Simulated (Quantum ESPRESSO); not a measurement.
# The Cl K absorption edge of ZrCl

ZrCl, trigonal, space group P3̄m1 (No. 164), a = 3.347 Å and c = 9.568 Å. The nearest neighbours of the Cl atom in question are three Zr at 2.64 Å. Quantum ESPRESSO's XSpectra gave the spectrum, with PBEsol and dipole transitions into the empty bands. One of the 12 atoms of the repeated cell carries a core hole, and the excited electron sits in the lowest empty state. The lines are broadened by a Lorentzian of 0.4 eV half width that widens to 1.75 eV at 25 eV.

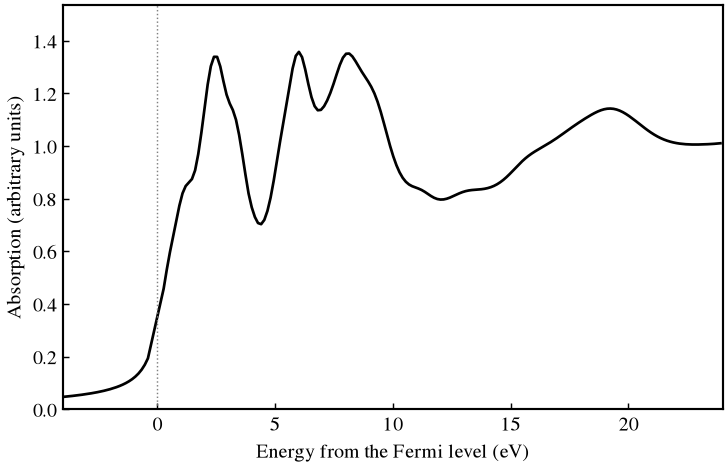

A K edge shows transitions from the 1s level into empty p states on the absorbing atom. The highest maxima, equal to within 3 %, lie 2.5, 6.0 and 8.1 eV above the Fermi level; a further maximum stands at 19.2 eV (84 % of its height). It climbs through half its greatest height at 0.7 eV. With holes 5.8 Å apart the shape may not be converged with the size of the cell. The structure is taken as given: this run doesn't tell whether it is the form that the compound takes at room conditions.

Values given without a source come from calculations.

Wall times of the underlying runs (PBEsol, ZrCl, cutoff 51 Ry), all on 4 MPI ranks of AMD EPYC 7571, shared host:

| program | run | atoms | k-mesh | core hole | wall time |
| --- | --- | --- | --- | --- | --- |
| Quantum ESPRESSO's pw.x | SCF | 4 | 9×9×3 | – | 40 s |
| Quantum ESPRESSO's pw.x | SCF | 12 | 5×5×3 | XCH | 2.9 min |
| Quantum ESPRESSO's xspectra.x | absorption spectrum | 12 | 6×6×3 | XCH | 19 min |

Each time is that of one step. Some steps read the files of earlier runs, which need not all be listed here.

[This study's Quantum ESPRESSO runs used version 7.5.]
